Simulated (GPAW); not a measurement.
# Reflection and absorption of BN

BN, hexagonal, space group P6₃/mmc (No. 194), a = 2.498 Å and c = 6.636 Å. The response was computed with PBE in GPAW, with local fields in the random-phase approximation (RPA), on a mesh of 18 × 18 × 6 k-points, with Lorentzian lines of 0.24 eV full width, widened afterwards by a Gaussian of 0.48 eV to dampen the ripples of the k-mesh. The curves follow from the dielectric function for the field across the optic axis.

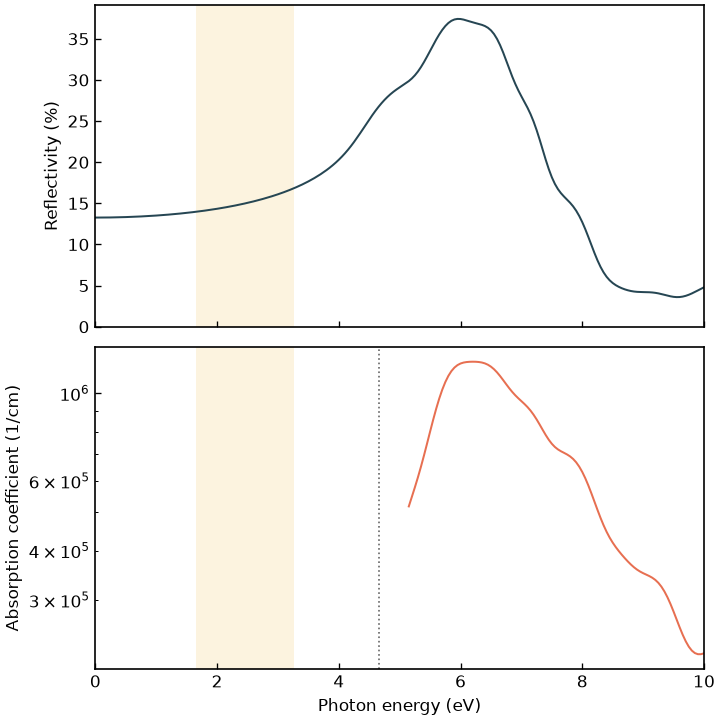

At normal incidence a surface in air reflects 14.3 % of light of 2.0 eV. In the range shown reflectivity peaks at 6.0 eV with 37 %. The dotted line marks the smallest vertical gap on the mesh, 4.66 eV. The absorption curve is drawn from 5.1 eV on, since nearer the gap the width of the lines shapes it. At 6.0 eV the coefficient is 1.2 × 10⁶ per cm, so the intensity falls to 1/e within 8.41 nm. Visible light is shaded. All of it lies below the calculated gap, so a perfect crystal would be colourless at this level.

Weak waves in the curves can still stem from the k-mesh. Excitons are missing, so measured absorption is stronger near its onset. The smallest gap of all, 4.23 eV on the mesh, is indirect; the weak absorption that sets in there needs phonons and is missing here. PBE as a rule gives too small gaps, so direct absorption probably starts at a higher energy in the real crystal.

Measured cost of this study's runs, whether or not they are used above (GPAW, PBE, BN, 4 atoms, cutoff 550 eV), all on 1 thread of Arm Neoverse V2, shared host:

| run | k-mesh | local-field cutoff | wall time |
| --- | --- | --- | --- |
| SCF | 12×12×4 | – | 13 s |
| states at fixed density | 18×18×6 | – | 98 s |
| dielectric function | 18×18×6 | 70 eV | 12 s |

Each time is that of one step. Some steps read the files of earlier runs, which need not all be listed here.
